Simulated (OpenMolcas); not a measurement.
**Re²⁺ among point charges: CASSCF and CASPT2 levels and susceptibility**

How does a field of 6 point charges split the states of Re²⁺, and what χT follows?

Program: OpenMolcas 26.06. Level of theory: state-averaged CASSCF and CASPT2, spin-orbit coupling by RASSI with atomic mean-field integrals. These are calculated values, not measurements, unless marked.

**1. Starting point**

- Species: Re²⁺ (rhenium, Z = 75, 73 electrons)
- Basis: ANO-RCC-VDZP [7s6p4d2f1g], 68 functions
- Scalar Hamiltonian: DKH2, point nucleus
- Inactive shells: 1s 2s 2p 3s 3p 3d 4s 4p 4d 4f 5s 5p
- Active space: 5 electrons in 5 orbitals (5d)
- Some configurations of this space: 5d⁵
- Orbitals: optimised for each spin and parity, averaged over all roots

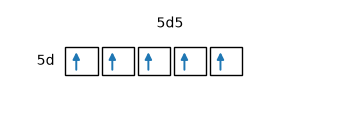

Occupation of the outer shells (arrows by Hund's rule).

The ion sits among 6 point charges of -1.7 e arranged as an octahedron (Oh), 2 Å from the ion.

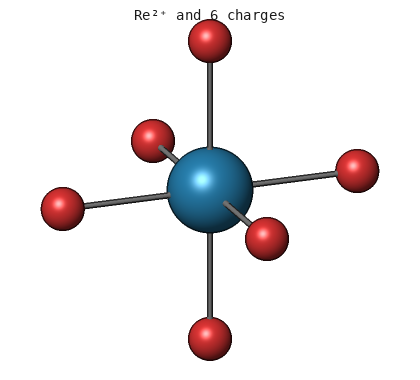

The ion and the point charges (red).

Each step is its own input file, run in one work folder so that later steps find the files of earlier ones. Labels, J, g values, rates, χT and fits are worked out afterwards by a script from the matrices that RASSI stores. The input lists half of the charges; inversion (Group=XYZ) makes the rest.

**2. Basis and integrals**

Contents of a.inp:

```
&GATEWAY
Coord
1

Re 0.0 0.0 0.0
Basis=ANO-RCC-VDZP
Group=XYZ
NoMove
AngMom=0.0 0.0 0.0
AMFI
XField
3 Angstrom 0
2.000000 0.000000 0.000000 -1.700000
0.000000 2.000000 0.000000 -1.700000
0.000000 0.000000 2.000000 -1.700000
&SEWARD
```

Run with:

```console
$ OMP_NUM_THREADS=1 MOLCAS_MEM=1689 MOLCAS_PROJECT=a pymolcas a.inp > a.log
```

Output:

```text
Basis set label: RE.ANO-RCC...7S6P4D2F1G.

      Electronic valence basis set:
      ------------------
      Associated Effective Charge  75.000000 au
      Associated Actual Charge     75.000000 au
      Nuclear Model: Point charge

      Shell  nPrim  nBasis  Cartesian Spherical Contaminant
         s      24       7        X
         p      21       6        X
         d      15       4                 X
         f      11       2                 X
         g       4       1                 X
                  Relativistic Douglas-Kroll-Hess integrals:
                    - DKH order of Hamiltonian: 2
                    - DKH order of Properties : 0
                  Atomic mean-field integrals
```

**3. CASSCF: sextets of even parity, 1 root**

Contents of a.inp:

```
&RASSCF
FileOrb=start.orb
Symmetry=1
Spin=6
nActEl=5 0 0
Inactive=15 19
Ras2=5 0
CIRoot=1 1 1
SDav=1
CIMx=300
Iter=120 100
PrWF=0.3
OrbListing=Nothing
MaxOrb=0
>>> COPY $Project.JobIph JOB001
```

start.orb holds the contracted functions of the basis, ordered by shell, or the orbitals of the step before.

Output, shortened:

```text
[...]
      Number of active orbitals                  5
[...]
      Spin quantum number                      2.5
[...]
      Active orbitals                            5   0
[...]
      Number of CSFs                             1
      Number of root(s) required                 1
[...]
      Convergence after  9 iterations
[...]
      Natural orbitals and occupation numbers for root  1
      sym 1:   1.000000   1.000000   1.000000   1.000000   1.000000
::    RASSCF root number  1 Total energy: -16681.24542219
```

**4. Reference wave functions, quartets of even parity, 24 roots**

Contents of a.inp:

```
&RASSCF
FileOrb=start.orb
Symmetry=1
Spin=4
nActEl=5 0 0
Inactive=15 19
Ras2=5 0
CIRoot=24 24 1
SDav=24
CIMx=300
Iter=120 100
PrWF=0.3
OrbListing=Nothing
MaxOrb=0
>>> COPY $Project.JobIph JOB002
```

Run with:

```console
$ OMP_NUM_THREADS=1 MOLCAS_MEM=1689 MOLCAS_PROJECT=a pymolcas a.inp > a.log
```

Output, shortened:

```text
[...]
      Number of active orbitals                  5
[...]
      Spin quantum number                      1.5
[...]
      Active orbitals                            5   0
[...]
      Number of CSFs                            24
      Number of root(s) required                24
[...]
      Convergence after  9 iterations
[...]
      Natural orbitals and occupation numbers for root  1
      sym 1:   1.029342   0.049006   1.005361   1.950422   0.965869
      Natural orbitals and occupation numbers for root  2
      sym 1:   1.949914   0.965352   1.005341   1.029886   0.049507
      Natural orbitals and occupation numbers for root  3
      sym 1:   0.020754   1.979236   1.001573   1.000526   0.997911
::    RASSCF root number  1 Total energy: -16681.21683122
::    RASSCF root number  2 Total energy: -16681.21683122
::    RASSCF root number  3 Total energy: -16681.21683122
[...]
::    RASSCF root number 21 Total energy: -16681.04339198
::    RASSCF root number 22 Total energy: -16681.01782536
::    RASSCF root number 23 Total energy: -16681.01782536
::    RASSCF root number 24 Total energy: -16681.01782536
```

**5. Reference wave functions, doublets of even parity, 75 roots**

Contents of a.inp:

```
&RASSCF
FileOrb=start.orb
Symmetry=1
Spin=2
nActEl=5 0 0
Inactive=15 19
Ras2=5 0
CIRoot=75 75 1
SDav=75
CIMx=300
Iter=120 100
PrWF=0.3
OrbListing=Nothing
MaxOrb=0
>>> COPY $Project.JobIph JOB003
```

Run with:

```console
$ OMP_NUM_THREADS=1 MOLCAS_MEM=1689 MOLCAS_PROJECT=a pymolcas a.inp > a.log
```

Output, shortened:

```text
[...]
      Number of active orbitals                  5
[...]
      Spin quantum number                      0.5
[...]
      Active orbitals                            5   0
[...]
      Number of CSFs                            75
      Number of root(s) required                75
[...]
      Convergence after  8 iterations
[...]
      Natural orbitals and occupation numbers for root  1
      sym 1:   1.952266   0.050912   1.954611   1.026551   0.015660
      Natural orbitals and occupation numbers for root  2
      sym 1:   0.015659   1.952248   1.026567   1.954601   0.050925
      Natural orbitals and occupation numbers for root  3
      sym 1:   0.058314   1.946280   1.034887   1.946272   0.014247
::    RASSCF root number  1 Total energy: -16681.23324588
::    RASSCF root number  2 Total energy: -16681.23324588
::    RASSCF root number  3 Total energy: -16681.23324588
[...]
::    RASSCF root number 27 Total energy: -16681.08089084
::    RASSCF root number 28 Total energy: -16681.07408186
::    RASSCF root number 29 Total energy: -16681.07408186
::    RASSCF root number 30 Total energy: -16681.07408186
```

**6. State interaction with spin-orbit coupling**

Contents of a.inp:

```
&RASSI
NrOfJobIphs=3 1 24 75
1
1 2 3 4 5 6 7 8 9 10 11 12 13 14 15 16 17 18 19 20 21 22 23 24
1 2 3 4 5 6 7 8 9 10 11 12 13 14 15 16 17 18 19 20 21 22 23 24 25 26 27
28 29 30 31 32 33 34 35 36 37 38 39 40 41 42 43 44 45 46 47 48 49 50 51
52 53 54 55 56 57 58 59 60 61 62 63 64 65 66 67 68 69 70 71 72 73 74 75
IphNames
JOB001
JOB002
JOB003
EJob
SpinOrbit
DIPRint=1.0
SOCoupling=1000.0
Subsets=2
Property=9
'ANGMOM' 1 'ANGMOM' 2 'ANGMOM' 3 'MLTPL  1' 1 'MLTPL  1' 2 'MLTPL  1' 3
'AMFI' 1 'AMFI' 2 'AMFI' 3
SOProperty=3
'ANGMOM' 1 'ANGMOM' 2 'ANGMOM' 3
```

Output, shortened:

```text
SPIN-FREE ENERGIES:
  (Shifted by EMIN (a.u.) =     -16681.2454221854)
 SF State       Relative EMIN(au)   Rel lowest level(eV)    D:o, cm**(-1)      L_eff
     1             0.0000000000        0.0000000000              0.0000         0.0
    26             0.0121763039        0.3313341072           2672.3898         4.5
    27             0.0121763039        0.3313341072           2672.3898         4.5
    28             0.0121763039        0.3313341072           2672.3898         4.5
     2             0.0285909651        0.7779997956           6274.9915         3.0
     3             0.0285909651        0.7779997956           6274.9915         3.0
     4             0.0285909651        0.7779997956           6274.9915         3.0
     5             0.0516366836        1.4051057420          11332.9421         3.2
     6             0.0516366836        1.4051057420          11332.9421         3.2
     7             0.0516366836        1.4051057420          11332.9421         3.2
[...]
Eigenvalues of complex Hamiltonian:
   -----------------------------------
  (Shifted by EMIN (a.u.) =     -16681.2454221854)
 SO State       Relative EMIN(au)   Rel lowest level(eV)    D:o, cm**(-1)     J-value
     1            -0.0244806813        0.0000000000              0.0000         2.9
     2            -0.0244806813        0.0000000000              0.0000         2.9
     3            -0.0142564385        0.2782158188           2243.9619         2.2
     4            -0.0142564385        0.2782158188           2243.9619         2.3
     5            -0.0142564385        0.2782158188           2243.9619         2.4
     6            -0.0142564385        0.2782158188           2243.9619         2.2
     7            -0.0045536424        0.5422423533           4373.4795         2.6
     8            -0.0045536424        0.5422423533           4373.4795         2.6
     9             0.0068758239        0.8532539737           6881.9574         3.3
    10             0.0068758239        0.8532539737           6881.9574         3.3
    11             0.0068758239        0.8532539738           6881.9574         3.2
[...]
```

These steps took 22 s in all on 1 thread, shared host.

States without spin-orbit coupling:

| state | degeneracy | E (cm-1) | free-ion L (%) |
| --- | --- | --- | --- |
| 6A1 | 1 | 0 | S (100) |
| 2T2 | 3 | 2672 | I (28) |
| 4T1 | 3 | 6275 | G (56) |
| 4T2 | 3 | 11333 | G (42) |
| 2A2 | 1 | 15978 | I (51) |
| 2T1 | 3 | 16696 | I (56) |
| 2T2 | 3 | 17915 | I (45) |
| 2E | 2 | 19359 | H (35) |
| 4E | 2 | 21454 | G (98) |
| 4A1 | 1 | 21614 | G (100) |
| 4T2 | 3 | 23277 | D (52) |
| 2T1 | 3 | 24110 | F (40) |
| 4E | 2 | 26942 | D (98) |
| 2T2 | 3 | 27150 | G (40) |
| 2A1 | 1 | 27885 | G (52) |
| 2E | 2 | 29429 | I (46) |
| 4T1 | 3 | 31974 | F (63) |
| 2A1 | 1 | 32330 | I (61) |
| 2T2 | 3 | 32706 | I (55) |
| 2E | 2 | 36110 | G (71) |
| 2T1 | 3 | 37605 | H (72) |
| 2T2 | 3 | 37609 | F (43) |
| 4A2 | 1 | 37698 | F (100) |
| 2A2 | 1 | 39449 | F (77) |

With spin-orbit coupling:

| E (cm-1) | Degeneracy | Label | 2S+1 | g |
| --- | --- | --- | --- | --- |
| 0.0 | 2 | Γ7 | 2 | 2.53 2.53 2.53 |
| 2244 | 4 | Γ8 | 6 |  |
| 4373 | 2 | Γ7 | 6 | 2.93 2.93 2.93 |
| 6882 | 4 | Γ8 | 2 |  |
| 10606 | 4 | Γ8 | 4 |  |
| 11423 | 2 | Γ6 | 4 | 2.74 2.74 2.74 |
| 12455 | 4 | Γ8 | 4 |  |
| 13611 | 2 | Γ7 | 4 | 0.41 0.41 0.41 |
| 15548 | 2 | Γ6 | 4 | 2.98 2.98 2.98 |
| 15755 | 2 | Γ7 | 4 | 0.06 0.06 0.06 |
| 15797 | 4 | Γ8 | 4 |  |
| 16198 | 4 | Γ8 | 4 |  |
| 18815 | 4 | Γ8 | 2 |  |
| 19889 | 2 | Γ7 | 2 | 1.57 1.57 1.57 |
| 21409 | 2 | Γ6 | 2 | 0.12 0.12 0.12 |
| 21605 | 2 | Γ7 | 2 | 0.85 0.85 0.85 |
| 22673 | 4 | Γ8 | 2 |  |
| 23688 | 4 | Γ8 | 2 |  |
| 25622 | 4 | Γ8 | 2 |  |
| 25911 | 2 | Γ6 | 4 | 2.58 2.58 2.58 |
| 26584 | 4 | Γ8 | 4 |  |
| 27340 | 2 | Γ6 | 4 | 0.77 0.77 0.77 |
| 27898 | 2 | Γ7 | 4 | 1.60 1.60 1.60 |
| 27950 | 4 | Γ8 | 4 |  |

The table of states holds 24 of 43 computed; the rest, higher up, is left out. Principal g values are given for doublets only; a zero marks a field direction without first-order Zeeman splitting.

Powder χT (cm³ K/mol): 0.60 at 2 K, 0.61 at 5 K, 0.61 at 10 K, 0.62 at 20 K, 0.65 at 50 K, 0.71 at 100 K, 0.76 at 150 K, 0.81 at 200 K, 0.86 at 250 K, 0.91 at 300 K.

A ligand-field fit to the states below 45000 cm-1 gives 10Dq = 17566 cm-1, B = 716 cm-1 and C = 2846 cm-1 (C/B = 3.97), with a deviation of 486 cm-1.

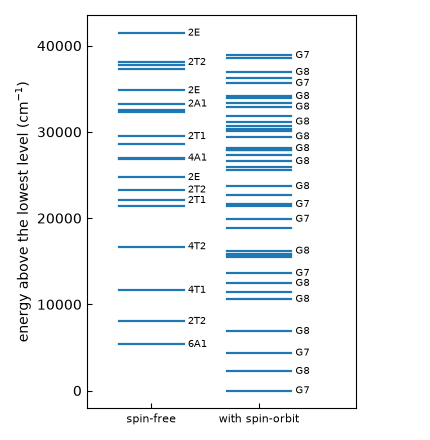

The states in the field without (left) and with (right) spin-orbit coupling.

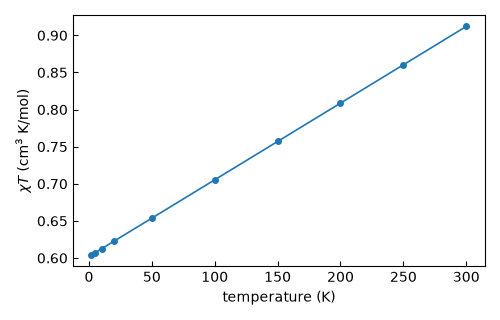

χT against temperature.

[end of part 1 of 2]
